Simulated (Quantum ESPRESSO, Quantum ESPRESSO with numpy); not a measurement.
# Band extrema and thermoelectric coefficients of BAs, part 6 of 6

Wanted: the gap, valleys, effective masses and constant-relaxation-time transport of BAs.

Quantum ESPRESSO 7.5; DFT LDA, scalar-relativistic, plane waves, GBRV ultrasoft pseudopotentials.

So far, gap (eV): step 7 (curvature at the band edges) 1.04.

## 8. Transport from the interpolated bands (continued)

Rigid bands, constant relaxation time; rows that the mesh does not resolve are left out; y agrees with x. Transport, by row, the first 40 of 48 rows:

| T (K) | doping (cm^-3, + holes) | mu - E_VBM (eV) | S x (uV/K) | S z (uV/K) | sigma/tau x (1/(Ω m s)) | sigma/tau z (1/(Ω m s)) | kappa_e/tau x (W/(m K s)) | kappa_e/tau z (W/(m K s)) | S² sigma/tau x (W/(m K² s)) | S² sigma/tau z (W/(m K² s)) | R_H, B along z (cm³/C) | Lorenz number (1e-8 V²/K²) | conductivity mass (m_e) | minority/majority carriers | mean S with tau ~ 1/DOS (uV/K) |
| --- | --- | --- | --- | --- | --- | --- | --- | --- | --- | --- | --- | --- | --- | --- | --- |
| 300 | -1.00e21 | 1.284 | -59.8 | -62 | 1.04e20 | 2.41e19 | 7.80e14 | 1.82e14 | 3.70e11 | 9.28e10 | -0.00169 | 2.51 | 0.366 | 3.60e-24 | -12.1 |
| 300 | -3.00e20 | 1.166 | -86.2 | -106.1 | 3.46e19 | 6.56e18 | 2.42e14 | 4.86e13 | 2.58e11 | 7.38e10 | -0.00568 | 2.34 | 0.334 | 1.20e-21 | -44.2 |
| 300 | -1.00e20 | 1.098 | -144.6 | -157.2 | 1.24e19 | 2.10e18 | 7.77e13 | 1.51e13 | 2.61e11 | 5.19e10 | -0.0168 | 2.1 | 0.313 | 4.80e-20 | -98.7 |
| 300 | -3.00e19 | 1.051 | -232.2 | -238.2 | 3.87e18 | 6.44e17 | 2.26e13 | 4.37e12 | 2.08e11 | 3.65e10 | -0.0559 | 1.97 | 0.303 | 1.00e-18 | -179.3 |
| 300 | -1.00e19 | 1.017 | -321.4 | -324.5 | 1.30e18 | 2.18e17 | 7.44e12 | 1.45e12 | 1.35e11 | 2.30e10 | -0.167 | 1.93 | 0.299 | 1.10e-17 | -265 |
| 300 | -3.00e18 | 0.9844 | -423.1 | -425 | 3.93e17 | 6.61e16 | 2.23e12 | 4.34e11 | 7.03e10 | 1.19e10 | -0.557 | 1.91 | 0.298 | 1.30e-16 | -365.3 |
| 300 | -1.00e18 | 0.9555 | -517.2 | -518.7 | 1.31e17 | 2.21e16 | 7.41e11 | 1.45e11 | 3.51e10 | 5.94e9 | -1.67 | 1.91 | 0.297 | 1.20e-15 | -458.9 |
| 300 | -1.00e17 | 0.8957 | -715.3 | -716.7 | 1.31e16 | 2.21e15 | 7.41e10 | 1.45e10 | 6.71e9 | 1.14e9 | -16.7 | 1.9 | 0.297 | 1.20e-13 | -656.8 |
| 300 | 1.00e17 | 0.1267 | 634.3 | 629.3 | 8.14e15 | 5.26e15 | 4.46e10 | 2.82e10 | 3.27e9 | 2.08e9 | 84.7 | 1.82 | 0.393 | 1.20e-13 | 589.8 |
| 300 | 1.00e18 | 0.0665 | 436.4 | 431.4 | 8.14e16 | 5.26e16 | 4.47e11 | 2.83e11 | 1.55e10 | 9.78e9 | 8.47 | 1.82 | 0.392 | 1.20e-15 | 392.1 |
| 300 | 3.00e18 | 0.0367 | 342.7 | 337.7 | 2.44e17 | 1.58e17 | 1.35e12 | 8.55e11 | 2.87e10 | 1.80e10 | 2.83 | 1.84 | 0.392 | 1.20e-16 | 298.9 |
| 300 | 1.00e19 | 7.00e-4 | 242.4 | 237.7 | 8.16e17 | 5.23e17 | 4.63e12 | 2.92e12 | 4.80e10 | 2.95e10 | 0.851 | 1.88 | 0.392 | 9.20e-18 | 200.3 |
| 300 | 3.00e19 | -0.0414 | 157.7 | 153.6 | 2.45e18 | 1.54e18 | 1.46e13 | 9.21e12 | 6.09e10 | 3.64e10 | 0.287 | 1.99 | 0.394 | 6.00e-19 | 119.2 |
| 300 | 1.00e20 | -0.1153 | 84.6 | 83.5 | 7.95e18 | 4.86e18 | 5.24e13 | 3.25e13 | 5.70e10 | 3.38e10 | 0.0879 | 2.2 | 0.407 | 1.00e-20 | 55.3 |
| 300 | 3.00e20 | -0.2415 | 42.7 | 45.2 | 2.24e19 | 1.38e19 | 1.56e14 | 9.86e13 | 4.10e10 | 2.83e10 | 0.0286 | 2.33 | 0.432 | 2.60e-23 | 25.4 |
| 300 | 1.00e21 | -0.4974 | 22.6 | 34.2 | 6.14e19 | 5.02e19 | 4.50e14 | 3.62e14 | 3.13e10 | 5.87e10 | 0.00742 | 2.43 | 0.488 | 3.90e-28 | 11.8 |
| 600 | -1.00e21 | 1.266 | -110.2 | -127.4 | 1.03e20 | 2.46e19 | 1.44e15 | 3.76e14 | 1.25e12 | 4.00e11 | -0.00172 | 2.35 | 0.366 | 8.80e-13 | -51 |
| 600 | -3.00e20 | 1.14 | -166.3 | -190.3 | 3.32e19 | 6.93e18 | 4.66e14 | 1.06e14 | 9.20e11 | 2.51e11 | -0.00571 | 2.36 | 0.346 | 3.40e-11 | -96.8 |
| 600 | -1.00e20 | 1.057 | -240.4 | -265.4 | 1.16e19 | 2.24e18 | 1.55e14 | 3.45e13 | 6.68e11 | 1.58e11 | -0.0171 | 2.26 | 0.333 | 5.00e-10 | -170.6 |
| 600 | -3.00e19 | 0.9851 | -336 | -360.1 | 3.54e18 | 6.68e17 | 4.60e13 | 1.03e13 | 3.99e11 | 8.66e10 | -0.0568 | 2.2 | 0.328 | 6.70e-9 | -265.5 |
| 600 | -1.00e19 | 0.9253 | -428.2 | -451.9 | 1.19e18 | 2.22e17 | 1.53e13 | 3.41e12 | 2.17e11 | 4.54e10 | -0.17 | 2.18 | 0.326 | 6.40e-8 | -357.4 |
| 600 | -3.00e18 | 0.862 | -531.1 | -554.6 | 3.56e17 | 6.67e16 | 4.58e12 | 1.02e12 | 1.01e11 | 2.05e10 | -0.567 | 2.18 | 0.325 | 7.20e-7 | -460.1 |
| 600 | -1.00e18 | 0.8049 | -625.5 | -648.9 | 1.19e17 | 2.22e16 | 1.53e12 | 3.42e11 | 4.65e10 | 9.36e9 | -1.7 | 2.18 | 0.325 | 6.60e-6 | -554.5 |
| 600 | -1.00e17 | 0.6857 | -822.8 | -844 | 1.19e16 | 2.23e15 | 1.67e11 | 4.36e10 | 8.06e9 | 1.59e9 | -17 | 2.42 | 0.325 | 6.60e-4 | -749.5 |
| 600 | 1.00e17 | 0.3068 | 721 | 720.8 | 7.98e15 | 4.99e15 | 1.09e11 | 6.12e10 | 4.15e9 | 2.59e9 | 86.1 | 2.22 | 0.404 | 6.60e-4 | 674.2 |
| 600 | 1.00e18 | 0.1873 | 524.9 | 523.3 | 7.96e16 | 4.98e16 | 8.70e11 | 5.70e11 | 2.19e10 | 1.37e10 | 8.64 | 1.84 | 0.404 | 6.50e-6 | 476.6 |
| 600 | 3.00e18 | 0.1296 | 430.7 | 429.1 | 2.39e17 | 1.49e17 | 2.61e12 | 1.71e12 | 4.43e10 | 2.75e10 | 2.88 | 1.84 | 0.405 | 7.10e-7 | 382.6 |
| 600 | 1.00e19 | 0.0639 | 328.4 | 327.1 | 7.94e17 | 4.96e17 | 8.76e12 | 5.75e12 | 8.57e10 | 5.31e10 | 0.865 | 1.86 | 0.405 | 6.00e-8 | 280.9 |
| 600 | 3.00e19 | -0.0024 | 237.8 | 237.4 | 2.37e18 | 1.47e18 | 2.67e13 | 1.76e13 | 1.34e11 | 8.31e10 | 0.289 | 1.9 | 0.408 | 5.50e-9 | 192.1 |
| 600 | 1.00e20 | -0.0962 | 147.4 | 149.7 | 7.74e18 | 4.78e18 | 9.24e13 | 6.13e13 | 1.68e11 | 1.07e11 | 0.0871 | 2.03 | 0.417 | 2.70e-10 | 107.1 |
| 600 | 3.00e20 | -0.2319 | 82.4 | 90.9 | 2.19e19 | 1.39e19 | 2.86e14 | 1.99e14 | 1.49e11 | 1.15e11 | 0.0282 | 2.23 | 0.44 | 6.50e-12 | 50.2 |
| 600 | 1.00e21 | -0.4906 | 44.5 | 62.6 | 6.12e19 | 5.03e19 | 8.86e14 | 7.25e14 | 1.21e11 | 1.97e11 | 0.00748 | 2.41 | 0.489 | 1.30e-14 | 19.2 |
| 900 | -1.00e21 | 1.241 | -149.6 | -175.8 | 1.02e20 | 2.59e19 | 1.96e15 | 5.56e14 | 2.28e12 | 8.00e11 | -0.00174 | 2.16 | 0.368 | 8.00e-9 | -88.8 |
| 900 | -3.00e20 | 1.097 | -225.8 | -255.7 | 3.20e19 | 7.33e18 | 6.34e14 | 1.66e14 | 1.63e12 | 4.79e11 | -0.00576 | 2.23 | 0.355 | 1.70e-7 | -148.4 |
| 900 | -1.00e20 | 0.9938 | -308.8 | -340.3 | 1.09e19 | 2.39e18 | 2.16e14 | 5.53e13 | 1.04e12 | 2.77e11 | -0.0173 | 2.23 | 0.348 | 1.90e-6 | -228.4 |
| 900 | -3.00e19 | 0.8936 | -408 | -439.7 | 3.32e18 | 7.12e17 | 6.52e13 | 1.67e13 | 5.52e11 | 1.38e11 | -0.0575 | 2.23 | 0.345 | 2.30e-5 | -326.5 |
| 900 | -1.00e19 | 0.8065 | -501 | -532.4 | 1.11e18 | 2.37e17 | 2.21e13 | 5.78e12 | 2.78e11 | 6.72e10 | -0.172 | 2.26 | 0.345 | 2.20e-4 | -418.7 |
| 900 | -3.00e18 | 0.7125 | -601.7 | -628.2 | 3.34e17 | 7.15e16 | 7.83e12 | 2.52e12 | 1.21e11 | 2.82e10 | -0.568 | 2.73 | 0.344 | 0.0024 | -512.6 |
| 900 | -1.00e18 | 0.6286 | -674.3 | -661.6 | 1.15e17 | 2.52e16 | 6.00e12 | 3.00e12 | 5.23e10 | 1.10e10 | -1.56 | 6.53 | 0.338 | 0.021 | -533 |
| 900 | -1.00e17 | 0.5043 | -413.6 | -23.3 | 3.10e16 | 1.00e16 | 1.45e13 | 6.30e12 | 5.30e9 | 5410000 | 1.05 | 54.5 | - | 0.51 | 120.5 |

Mean of the diagonal. Table of Seebeck coefficient by p-type doping:

| p-type doping (cm^-3) | 300 K (μV/K) | 600 K (μV/K) | 900 K (μV/K) |
| --- | --- | --- | --- |
| 1.0e17 | 633 | 721 | 149 |
| 1.0e18 | 435 | 524 | 542 |
| 3.0e18 | 341 | 430 | 481 |
| 1.0e19 | 241 | 328 | 383 |
| 3.0e19 | 156 | 238 | 291 |
| 1.0e20 | 84.2 | 148 | 196 |
| 3.0e20 | 43.6 | 85.2 | 124 |
| 1.0e21 | 26.5 | 50.5 | 73.8 |

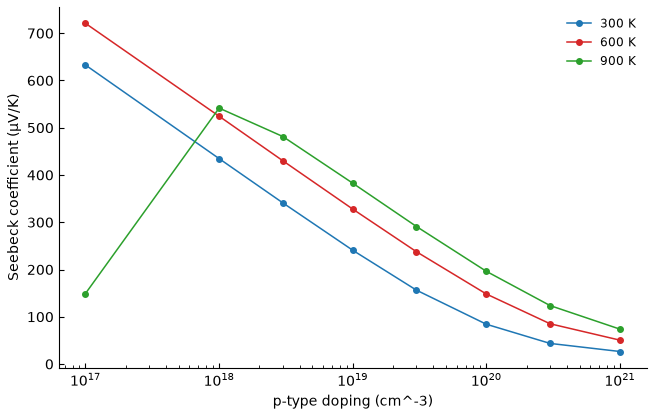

Seebeck coefficient, plotted against p-type doping.

Density of states against energy, zero at the valence-band maximum; read off at these points:

| energy (eV) | density of states (states/eV/cell) |
| --- | --- |
| -1.50 | 0.68 |
| -1.00 | 0.383 |
| -0.50 | 0.212 |
| 0.00 | 0.008 |
| 0.50 | 0 |
| 1.00 | 0 |
| 1.50 | 0.823 |
| 2.00 | 1.17 |
| 2.10 | 1.42 |
| 2.50 | 2.01 |

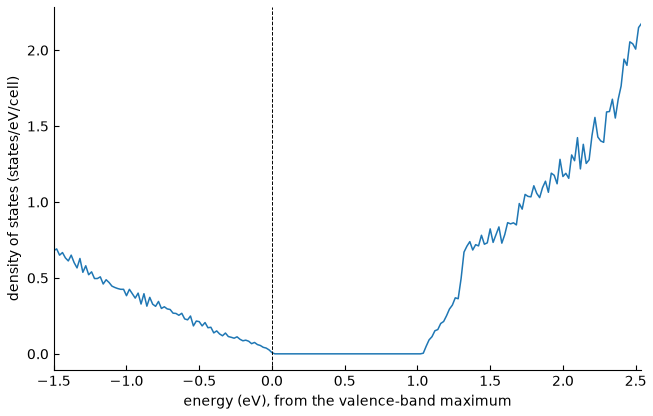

Density of states, plotted against energy.

The hot, lightly doped rows show conduction by both carriers. Its onset is set by the gap, which a semilocal level does not get right.

Settings: bands on 24×24×10 points, 2291 star functions (5 a point), sums on 132×132×70; no shift of the gap.

The thermal density-of-states mass of electrons, 1.1 mₑ, agrees with 1.2 mₑ from the curvature and the valley count.

## 9. What came out

```
gap                                                      : 1.043 eV, indirect
valence-band maximum                                     : Γ
conduction-band minimum                                  : M
electron masses (mₑ)                                     : 0.122, 1.21, 1.38
electron valleys                                         : 3
hole masses along [100], from the top branch down (mₑ)   : 0.53, 0.162
hole masses along [001], from the top branch down (mₑ)   : 0.524, 0.524
Seebeck coefficient at 300 K, n-type 1e19 cm⁻³ (x, y, z) : -321, -321, -324 µV/K
Seebeck coefficient at 300 K, p-type 1e19 cm⁻³ (x, y, z) : 242, 242, 238 µV/K
```

What this shows: BAs has an indirect gap of 1.04 eV at this level, from Γ to M, with conductivity masses of 0.31 mₑ (from the curvature) for electrons and 0.39 mₑ (thermal average) for holes. The conduction valley is strongly anisotropic: its heaviest mass is 11 times its lightest. A second conduction valley lies only 0.130 eV higher and fills at high doping or temperature. The valence top is 2-fold degenerate, so holes have several branches whose masses depend on direction. At 1e20 cm⁻³ and 300 K the power factor over τ is larger for electrons, by a factor of 3.9; equal relaxation times are assumed, which favours heavy bands. At low doping and high temperature, carriers excited across this gap cut the Seebeck coefficient and raise the Lorenz number. Between 1e17 and 1e18 cm⁻³ the Seebeck coefficient of holes falls by 198 µV/K, the (k/e) ln 10 = 198 µV/K a decade of a non-degenerate gas. The Lorenz number goes from 1.82 there (1.86 for one parabolic band at constant τ) to 2.43 at 1e21 cm⁻³, near the degenerate limit of 2.44, in 1e-8 V²/K². The order of the valleys is fragile: by their volume potentials in LDA the K valley drops below the M valley at a volume change of about -4.4 %. Semilocal functionals usually give gaps that are too small, and light masses that are too light along with them. Spin–orbit coupling is left out, which can shift and split bands of the heavier elements.

Wall times in the study that this comes from, which may hold more runs than are used here (Quantum ESPRESSO's pw.x, LDA, BAs, 4 atoms, cutoff 40 Ry), all on 4 MPI ranks of Intel Xeon Platinum 8488C (Sapphire Rapids), shared host:

| run | k-mesh | dense mesh | runs | wall time |
| --- | --- | --- | --- | --- |
| SCF | 6×6×4 | – | 1 | 3.5 s |
| cell relaxation | 9×9×4 | – | 1 | 20 s |
| SCF | 9×9×4 | – | 1 | 5.4 s |
| states at fixed density | 24×24×10 | 24×24×10 | 1 | 30 s |
| bands at fixed density | – | – | 2 | 7.6 to 14 s each |

Each time is that of one step. Some steps read the files of earlier runs, which need not all be listed here.

[Launcher and loader lines and one remark on files are left out of these logs.]

[Logs are printed without paths, hosts, clocks, repeated set-up lines and the standing remarks that a program may print on its own settings, such as how far it seeks lower states.]

[Hosts, paths, dates, database ids (printed as entryN), source tags and the programs' standing remarks are cut or masked in the printed files.]
